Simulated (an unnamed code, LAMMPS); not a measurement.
# Amorphous polycarbonate of ethylene (as short chains C26O24H38) at 300 K (176 atoms): cheaper and dearer calculations compared

Aim: see how far forces, energy, pressure and gap of amorphous polycarbonate of ethylene (as short chains C26O24H38) at 300 K (176 atoms) move when the settings change, and what each change costs. A setting counts as converged where the r.m.s. difference of forces stays under 1 % of the r.m.s. force.

Main program and level: unnamed code; Kohn-Sham DFT, PBE+D4, PAW (set soft_2), plane waves.

## 1. The starting structure

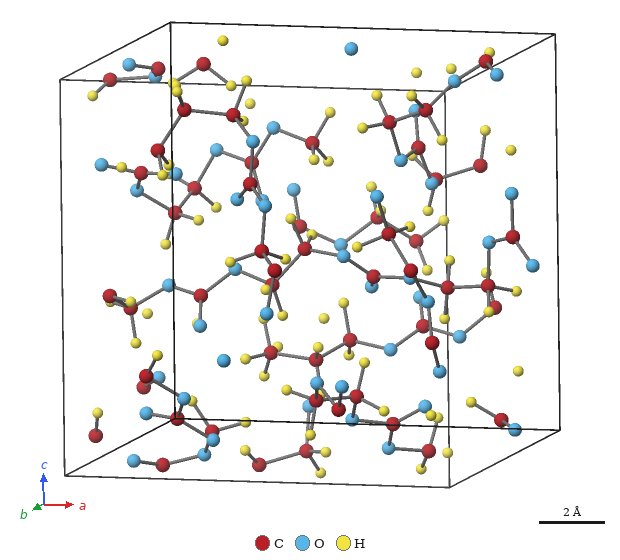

The starting structure, seen slightly off an axis (carbon red, oxygen blue, hydrogen yellow). Bonds to atoms that aren't drawn are left out. Some periodic images of atoms are drawn too.

The cell holds 176 atoms: 52 C, 48 O and 76 H. Cell: a = 12.392 Å, b = 12.392 Å, c = 12.392 Å, α = 90.0°, β = 90.0°, γ = 90.0°. 2 polycarbonate of ethylene chains of 8 units with methyl end groups placed at random, at 1.28 g/cm³; overlaps pushed apart, then 20 ps at 800 K with MMFF94 bonds, angles, torsions, charges and radii (Halgren, J. Comput. Chem. 17, 490 (1996)) in harmonic and 12-6 forms. Snapshot after 30 ps at 300 K and fixed volume.

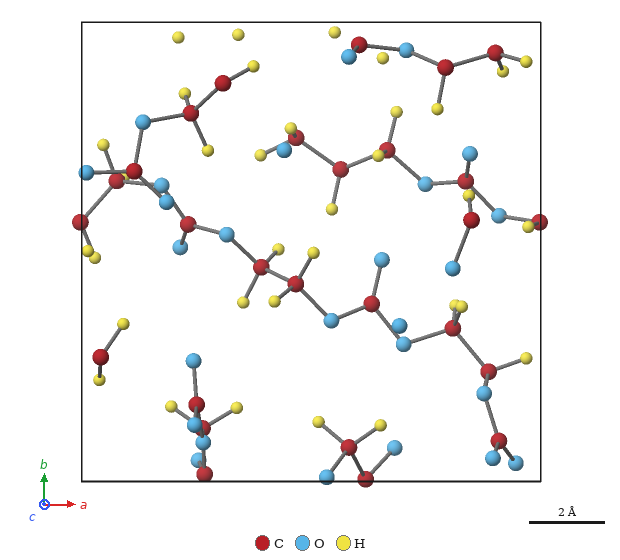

A slice 6 Å thick through the middle of the cell. Bonds to atoms that aren't drawn are left out.

Limits known from the start: The network of contacts between molecules at the start is that of the classical potential that made the cell, and needn't be the one that DFT or experiment would give. The density was typed from a rule of thumb and may lie off the real one at this temperature. The Brillouin zone is sampled at Γ only, in a cell whose shortest periodic width is 12 Å.

## 2. How the cell was made

A classical potential supplies the starting structure, since it reaches far longer times than DFT.

This step: classical MD, MMFF94 bonds, angles, torsions, charges and radii (Halgren, J. Comput. Chem. 17, 490 (1996)) in harmonic and 12-6 forms; charges of ions scaled by 0.8 (LAMMPS 22 Jul 2025 - Update 4).

Input file in.lmp:

```
# amorphous polycarbonate of ethylene
units real
atom_style full
boundary p p p
bond_style harmonic
angle_style harmonic
dihedral_style opls
improper_style harmonic
special_bonds lj 0 0 0.5 coul 0 0 0.75
read_data data.lmp
neigh_modify delay 0 every 1 check yes one 4000
comm_modify cutoff 12.0
timestep 0.5
thermo_style custom step time temp pe press density
thermo_modify norm yes
# push overlapping molecules apart
pair_style soft 2.6
pair_coeff * * 0.0
variable a equal ramp(1,60)
fix ad all adapt 1 pair soft a * * v_a
velocity all create 800 649890 mom yes dist gaussian
fix lim all nve/limit 0.03
fix lan all langevin 800 800 50 649891 zero yes
thermo 1000
run 3000 post no
unfix ad
pair_style lj/cut/coul/long 9.0
pair_modify mix arithmetic tail yes
pair_coeff 1 1 0.0678 3.3680   # C
pair_coeff 2 2 0.0763 3.0430   # O
pair_coeff 3 3 0.0678 3.4070   # C
pair_coeff 4 4 0.0763 2.9870   # O
pair_coeff 5 5 0.0216 2.5400   # H
kspace_style pppm 1.0e-4
# [... 17 lines left out ...]
compute msd all msd com yes
thermo 7500
fix md all nvt temp 300 300 100
run 30000 post no
print "== T300: mean square displacement over the hold $(c_msd[4]:%.2f) A^2"
unfix md
uncompute msd
write_dump all custom T300.dump id type xs ys zs modify sort id
```

On the command line:

```sh
> lmp -in in.lmp -log none -nocite
```

Numbers of over 12 decimals in the logs are rounded to 6 here.

The program printed:

```text
LAMMPS (22 Jul 2025 - Update 4)
Reading data file ...
  orthogonal box = (0 0 0) to (12.39198 12.39198 12.39198)
  176 atoms
  orthogonal box = (0 0 0) to (12.39198 12.39198 12.39198)
  174 bonds
  296 angles
  322 dihedrals
  16 impropers
   Step          Time           Temp          PotEng         Press         Density
         0   0              800            1.0722586      3589.5278      1.2819992
      1000   500            709.77299      2.8383623      24008.212      1.2819992
      2000   1000           735.86185      2.8979252      23575.834      1.2819992
      3000   1500           608.23169      2.7541289      21573.98       1.2819992
PPPM initialization ...
  G vector (1/distance) = 0.30398179
  grid = 8 8 8
  estimated relative force accuracy = 2.3542541e-05
   Step          Time           Temp          PotEng         Press         Density
      3000   1500           608.23169     -1.2554732      1321.8211      1.2819992
      3100   1550           608.23169     -3.4822997      12526.131      1.2819992
      3200   1600           608.23169     -3.5875373      12153.401      1.2819992
      3300   1650           608.23169     -3.6293242      10179.108      1.2819992
[... 2 lines left out ...]
  Energy initial, next-to-last, final =
     -1.25547320320233  -3.62911115953301   -3.6293242449596
  Force two-norm initial, final = 743.5476 11.905304
  Iterations, force evaluations = 300 600
   Step          Time           Temp          PotEng         Press         Density
         0   0              800           -3.6293242      12582.142      1.2819992
      1000   500            616.8457      -1.7243692      11659.199      1.2819992
      2000   1000           633.07969     -1.5507311      6000.117       1.2819992
   Step          Time           Temp          PotEng         Press         Density
      2000   1000           633.07969     -1.5507311      6000.117       1.2819992
[... 5 lines left out ...]
   Step          Time           Temp          PotEng         Press         Density
[... 4 lines left out ...]
   Step          Time           Temp          PotEng         Press         Density
[... 2 lines left out ...]
     52500   51500          291.48502     -2.806505       2445.9255      1.2819992
     60000   59000          312.63395     -2.8775377     -1854.3416      1.2819992
     67500   66500          320.48843     -2.8406738      4765.0496      1.2819992
     72000   71000          268.39635     -2.7336265     -38.943777      1.2819992
== T300: mean square displacement over the hold 1.99 A^2
```

The input also reads data.lmp (atoms, bonds and types; not printed here).

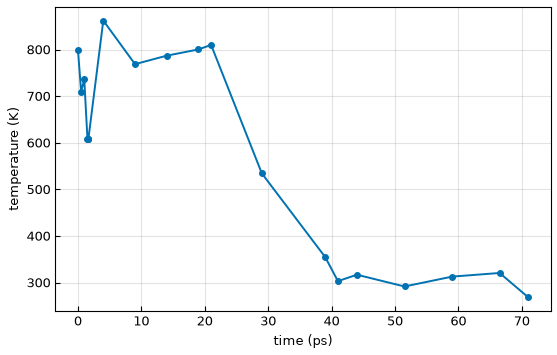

Temperature against time.

## 3. Plane-wave single point

The first run fixes the reference, at a cutoff of 420 eV.

Input file input.yaml:

```yaml
crystal:
  lattice:
    - [12.39198, 0.0, 0.0]
    - [0.0, 12.39198, 0.0]
    - [0.0, 0.0, 12.39198]
  atoms:
    - { symbol: C, position: [0.54115, 0.60902, 0.7992] }
    - { symbol: O, position: [0.45728, 0.66675, 0.84368] }
    - { symbol: C, position: [0.41709, 0.72639, 0.76301] }
    - { symbol: O, position: [0.44146, 0.72139, 0.6671] }
    - { symbol: O, position: [0.3479, 0.80202, 0.80426] }
    - { symbol: C, position: [0.30808, 0.86723, 0.71582] }
    - { symbol: C, position: [0.23809, 0.80188, 0.64221] }
    - { symbol: O, position: [0.13393, 0.7825, 0.69305] }
    - { symbol: C, position: [0.1146, 0.67563, 0.72075] }
    - { symbol: O, position: [0.18528, 0.60843, 0.7108] }
    - { symbol: O, position: [0.01062, 0.67246, 0.73802] }
    - { symbol: C, position: [0.96454, 0.56531, 0.74855] }
    - { symbol: C, position: [0.8494, 0.56917, 0.71082] }
    - { symbol: O, position: [0.80863, 0.46381, 0.68433] }
    - { symbol: C, position: [0.76048, 0.41472, 0.76595] }
    - { symbol: O, position: [0.75939, 0.43375, 0.86215] }
    - { symbol: O, position: [0.69267, 0.33884, 0.72125] }
    - { symbol: C, position: [0.64669, 0.27769, 0.80679] }
    - { symbol: C, position: [0.71409, 0.18378, 0.82597] }
    - { symbol: O, position: [0.79737, 0.20959, 0.90526] }
    - { symbol: C, position: [0.8531, 0.11952, 0.94381] }
    - { symbol: O, position: [0.85611, 0.03215, 0.89748] }
    - { symbol: O, position: [0.9254, 0.14601, 0.01989] }
    - { symbol: C, position: [0.92113, 0.25312, 0.06007] }
    - { symbol: C, position: [0.0056, 0.27418, 0.14676] }
    - { symbol: O, position: [0.10896, 0.29483, 0.09611] }
    - { symbol: C, position: [0.12104, 0.39825, 0.06094] }
    - { symbol: O, position: [0.06152, 0.47005, 0.08276] }
    - { symbol: O, position: [0.21756, 0.41313, 0.01193] }
    - { symbol: C, position: [0.23617, 0.52414, 0.97747] }
    - { symbol: C, position: [0.2708, 0.60548, 0.06266] }
    - { symbol: O, position: [0.28153, 0.71484, 0.02073] }
    [... 138 atom lines left out ...]
    - { symbol: H, position: [0.64676, 0.70944, 0.41356] }
    - { symbol: H, position: [0.54537, 0.59288, 0.28148] }
    - { symbol: H, position: [0.57493, 0.67297, 0.1773] }
    - { symbol: H, position: [0.45596, 0.76904, 0.37694] }
    - { symbol: H, position: [0.4703, 0.82179, 0.24023] }
    - { symbol: H, position: [0.39018, 0.71045, 0.26461] }
kpoints:
  mp_grid: { grid: [1, 1, 1] }
hamiltonian:
  xc: pbe
  dispersion: d4
scf:
  occupations: { method: gaussian, width: 0.025 }
output:
  forces: true
  stress: true
  populations: true
  dos:
    method: { smearing: { sigma: 0.1 } }
    de: 0.1
    projected: { site_lists: { C: [C], H: [H], O: [O] } }
  eigenvalues: true
  write_density: true
  write_potential: true
  volumetric_format: npy
```

On the command line:

```sh
> dft run input.yaml --threads 4 --pin off --max-ram 8192MiB --backend cpu --events-out ev --progress --plain --runs-dir out
```

The program printed:

```text
Engine: dft, aarch64-unknown-linux-gnu
Pseudopotentials: kind: paw
Pseudopotential: C, paw, valence charge 4, recommended cutoff 420 eV (normal), C.paw
Pseudopotential: O, paw, valence charge 6, recommended cutoff 420 eV (normal), O.paw
Pseudopotential: H, paw, valence charge 1, recommended cutoff 420 eV (normal), H.paw
[... 5 lines on functional and potentials left out ...]
Crystal: 176 atoms, lattice volume = 1902.927 Å³
Basis set: ecut = 420 eV, 37193 PW (Γ), exchange–correlation on 180×180×180 points (8 copies of the dense FFT grid, shifted against one another)
Bands: 462, of which v1, the nominal top of the filled ones, is band 286 counted from 1 (285 counted from 0)
Symmetry: 1 space group operations
Space group: P1 (ITA 1), of the structure as read, at distance tolerance 1.2e-4 Å
k-points: 1
[... 7 lines on functional and potentials left out ...]
Initial density: superposition of atomic densities (neutral atoms: chi_scale 0, normalization atom), corrected by the library's trained network
Initial wavefunctions: pseudopotential atomic-orbital guess
Functional: x = pbe(κ = 0.804, μ = 0.219515), c = pbe(β = 0.066725)
SCF iter   1: F=—  HF=-41473.938496 eV  |F-HF|=—  |Δ(HF+E_count)|=         —  Δρ=5.03e-3  dr2=4.99e-1  ethr=1.77e-3  ⟨swp⟩=6.0  Hψ=2072  notcnv=0  defer=27
preconditioner: auto → Resta (q_TF=auto, 2.233 Å⁻¹)  ε∞=2.4  [insulator: Δε(μ)=5.315 eV  Ē_g=16.999 eV  σ=0.025 eV  W_gap=1.00  n_scr=364 (ndim 8)  ℏωp=20.4 eV  f_vac=0.276  D(μ)=0.00/eV (n_scr^D=0)  ε∞_Penn≈2.4]
SCF iter   2: F=—  HF=-41473.858683 eV  |F-HF|=—  |Δ(HF+E_count)|=   7.98e-2  Δρ=2.43e-3  dr2=1.04e-1  ethr=8.72e-5  ⟨swp⟩=3.0  Hψ=826  notcnv=0  defer=168
SCF iter   3: F=—  HF=-41473.864092 eV  |F-HF|=—  |Δ(HF+E_count)|=   5.41e-3  Δρ=1.29e-3  dr2=3.35e-2  ethr=1.82e-5  ⟨swp⟩=3.0  Hψ=587  notcnv=0  defer=168
SCF iter   4: F=—  HF=-41473.860555 eV  |F-HF|=—  |Δ(HF+E_count)|=   3.54e-3  Δρ=4.61e-4  dr2=4.78e-3  ethr=5.85e-6  ⟨swp⟩=3.0  Hψ=585  notcnv=0  defer=168
SCF iter   5: F=—  HF=-41473.860158 eV  |F-HF|=—  |Δ(HF+E_count)|=   3.97e-4  Δρ=1.75e-4  dr2=7.32e-4  ethr=8.35e-7  ⟨swp⟩=2.0  Hψ=578  notcnv=0  defer=168
SCF iter   6: F=—  HF=-41473.860086 eV  |F-HF|=—  |Δ(HF+E_count)|=   7.19e-5  Δρ=9.84e-5  dr2=1.69e-4  ethr=1.28e-7  ⟨swp⟩=2.0  Hψ=580  notcnv=0  defer=168
SCF iter   7: F=—  HF=-41473.860070 eV  |F-HF|=—  |Δ(HF+E_count)|=   1.58e-5  Δρ=2.61e-5  dr2=1.15e-5  ethr=2.96e-8  ⟨swp⟩=2.0  Hψ=580  notcnv=0  defer=168
SCF iter   8: F=—  HF=-41473.863759 eV  |F-HF|=—  |Δ(HF+E_count)|=   3.69e-3  Δρ=1.47e-5  dr2=3.58e-6  ethr=2.01e-9  ⟨swp⟩=2.0  Hψ=739  notcnv=0  defer=168
SCF iter   9: F=—  HF=-41473.863759 eV  |F-HF|=—  |Δ(HF+E_count)|=   6.28e-7  Δρ=4.67e-6  dr2=3.92e-7  ethr=6.26e-10  ⟨swp⟩=2.0  Hψ=578  notcnv=0  defer=168
SCF iter  10: F=-41473.863759 eV  HF=-41473.863759 eV  |F-HF|=2.51e-8  |Δ(HF+E_count)|=   1.79e-8  Δρ=1.74e-6  dr2=5.77e-8  ethr=1.75e-11  ⟨swp⟩=19.0  Hψ=3901  notcnv=0
SCF 1 converged in 10 iterations: F = -41473.863759 eV  dr2 = 5.77e-8
  greatest PAW one-centre occupation: 0.881 electrons in one spin orbital (limit 2), on the O atom at site 109 (counted from 0), in its partial waves of l = 0
WARN: The input density's exchange-correlation potential varies sharply where the density is thin. Do not read a vacuum level from v_tot or v_xc, or from such a field of the output density. On a cell that repeats whose density bears no net charge and no dipole along the vacuum's axis use v_es (v_loc + v_h of the components); [...]
SCF converged after 10 iterations
Free energy (F): -41473.863759 eV
Harris-Foulkes:  -41473.863759 eV  (|F-HF|=2.51e-8)
Internal energy: -41473.863759 eV  (E = F + TS)
E sigma→0 (E₀):  -41473.863759 eV
Fermi energy:    1.760309 eV
--- Per-component energies (eV) ---
  E_band       = -4864.809183
  E_kinetic    = 14189.952565
  E_local      = -49745.495072  (includes V_loc(G=0)·N_el)
  E_nonlocal   = 3847.728204
  E_hartree    = 18706.035264
  E_xc         = -6681.755722
  E_vxc        = -8437.152271  (∫ρ·V_xc dr)
  E_paw        = -12804.461351  (= ΣΔE_a)
  E_vpaw       = -2131.927748  (= ΣTr[D̂ρ^β])
  E_aug_tail   = 0.014322  (compensation charges beyond the density's cutoff)
  E_ewald      = -8976.804387
  E_disp       = -9.077582  (pairwise vdW)
  E_smearing   = -0.000000  (= −TS)
  E_closure    = -0.000000  (closes the sum)
  Σ components = -41473.863759   (vs F -41473.863759, Δ=0.00e0)
--- Forces (eV/Å), atoms counted from 1 ---
  atom   1  C      2.83605300    -1.90036273     1.53350841
  atom   2  O     -1.83428818     0.79791854    -0.83201158
  atom   3  C     -0.99267108     1.75169067    -0.43210298
  atom   4  O      0.24446939    -0.42210031     1.10181485
  atom   5  O      0.89189917    -1.11331887    -0.59976538
  atom   6  C     -0.79542567    -0.37551977     1.01657157
  atom   7  C      0.33277276    -1.88145315    -0.03614039
  atom   8  O      0.08524153    -0.25934132     0.06538858
  atom   9  C      2.37527890     1.99733377    -2.14164354
  atom  10  O     -1.09481881    -0.90571843     0.92934762
  atom  11  O     -1.53126238    -1.47184161     0.73031669
  atom  12  C      1.07862786    -1.53362181     0.82057179
  atom  13  C     -0.25293908     1.56816201     0.48560703
  atom  14  O      0.58576346     0.97676192    -0.15161684
[...]
atom 175  H     -0.02925467     0.55256205     0.11637556
  atom 176  H      0.26106392    -0.07633340    -0.03286274
  max |Σ_I F_I| component: 1.96e-4 eV/Å
--- Stress (GPa, compression-positive) ---
        1.754808      -0.576714       0.453350
       -0.576713       0.477852      -0.824934
        0.453351      -0.824935       0.239773
  P = ⅓ Tr σ = 0.8241 GPa (8.241 kbar)
--- Band table (eV) ---
  k-point 0: bands = ["-23.7152", "-23.6537", "-23.6388", "-23.5489", [... 446 levels ...], "11.3446", "11.4123", "11.4273", "11.4422", "11.4787", "11.4971", "11.5290", "11.5835", "11.6311", "11.6678", "11.6697", "11.6919"]
--- Löwdin populations: 176 sites ---
  site symbol       q [e]
     0      C      4.2264
     1      O      6.2373
     2      C      3.2996
[...]
175      H      0.8083
  spilling = 0.012908 (of n_electrons = 572.000000)
```

Elapsed: 38 s, on 4 threads of Arm Neoverse V2, shared host; peak memory 2.6 GiB; 2.4 min of CPU time.

The program notes that the exchange-correlation potential is rough where the density is thin.

Numbers from this run:

```
free energy                                      : -41473.8638 eV
free energy per atom                             : -235.6470 eV/atom
SCF cycles                                       : 10
pressure                                         : 0.8241 GPa
r.m.s. force component                           : 0.9482 eV/Å
longest force                                    : 4.718 eV/Å
Fermi energy                                     : 1.76 eV
gap (highest filled to lowest empty level) : 5.211 eV
spilling of the projection                       : 0.01291
```

The r.m.s. force component of 0.95 eV/Å and the pressure of 0.82 GPa set the scale for the differences below.

## 4. Functional RPBE+D4

This functional strengthens the gradient correction of exchange, which tends to weaken binding against PBE. Besides, the parameters of the dispersion term change with the functional.

This step: Kohn-Sham DFT, RPBE+D4, PAW (set soft_2), plane waves (unnamed code).

input.yaml, the sections that differ from step 3:

```yaml
hamiltonian:
  xc: rpbe
  dispersion: d4
output:
  forces: true
  stress: true
  populations: intrinsic
  dos:
    method: { smearing: { sigma: 0.15 } }
    de: 0.1
    projected: { site_lists: { C: [C], H: [H], O: [O] } }
  eigenvalues: true
# crystal, kpoints, scf: as in step 3
```

The program printed:

```text
[...]
Crystal: 176 atoms, lattice volume = 1902.927 Å³
Basis set: ecut = 420 eV, 37193 PW (Γ), exchange–correlation on 180×180×180 points (8 copies of the dense FFT grid, shifted against one another)
Bands: 462, of which v1, the nominal top of the filled ones, is band 286 counted from 1 (285 counted from 0)
Symmetry: 1 space group operations
[...]
k-points: 1
[...]
SCF iter   1: F=—  HF=-41652.524777 eV  |F-HF|=—  |Δ(HF+E_count)|=         —  Δρ=6.18e-3  dr2=6.45e-1  ethr=1.77e-3  ⟨swp⟩=6.0  Hψ=1868  notcnv=0  defer=145
[...]
SCF iter   9: F=—  HF=-41652.419844 eV  |F-HF|=—  |Δ(HF+E_count)|=   1.08e-6  Δρ=4.38e-6  dr2=3.42e-7  ethr=6.30e-10  ⟨swp⟩=2.0  Hψ=576  notcnv=0  defer=168
SCF iter  10: F=-41652.419844 eV  HF=-41652.419844 eV  |F-HF|=7.87e-8  |Δ(HF+E_count)|=   9.61e-8  Δρ=2.06e-6  dr2=7.65e-8  ethr=1.75e-11  ⟨swp⟩=14.0  Hψ=2879  notcnv=0
SCF 1 converged in 10 iterations: F = -41652.419844 eV  dr2 = 7.65e-8
[...]
SCF converged after 10 iterations
Free energy (F): -41652.419844 eV
[...]
Internal energy: -41652.419844 eV  (E = F + TS)
E sigma→0 (E₀):  -41652.419844 eV
Fermi energy:    1.918841 eV
[...]
Σ components = -41652.419844   (vs F -41652.419844, Δ=0.00e0)
--- Forces (eV/Å), atoms counted from 1 ---
  atom   1  C      3.04195955    -2.01563864     1.48229949
  atom   2  O     -1.92774083     0.77573457    -0.54748228
  atom   3  C     -1.02769675     1.77483373    -0.47384762
  atom   4  O      0.32189031    -0.43784165     0.84450978
[...]
atom 176  H      0.28352955    -0.08213045    -0.02707590
  max |Σ_I F_I| component: 1.86e-4 eV/Å
--- Stress (GPa, compression-positive) ---
        2.594015      -0.638499       0.452687
       -0.638499       1.454879      -0.853181
        0.452688      -0.853182       1.036094
  P = ⅓ Tr σ = 1.6950 GPa (16.950 kbar)
--- Band table (eV) ---
[...]
--- intrinsic populations: 176 sites ---
  site symbol       q [e]
     0      C      4.3019
     1      O      6.3021
     2      C      3.3409
[...]
175      H      0.8233
  spilling = 0.000000 (of n_electrons = 572.000000)
```

Run time: 36 s. Hardware: 4 threads; peak memory 2.7 GiB.

Forces differ from the reference by 103 meV/Å r.m.s., 11 % of their size; the pressure by +0.87 GPa and the gap by +0.044 eV.

[end of part 1 of 3]

[Logs are printed without paths, hosts, clocks, repeated set-up lines and the standing remarks that a program may print on its own settings, such as how far it seeks lower states.]

[Hosts, paths, dates, database ids (printed as entryN), source tags and the programs' standing remarks are cut or masked in the printed files.]

[The MMFF94 radii named for the starting cell were scaled by 0.96; in molecules described by MMFF94, hydrogen bound to N, O or S took a small fixed 12-6 site in their place.]
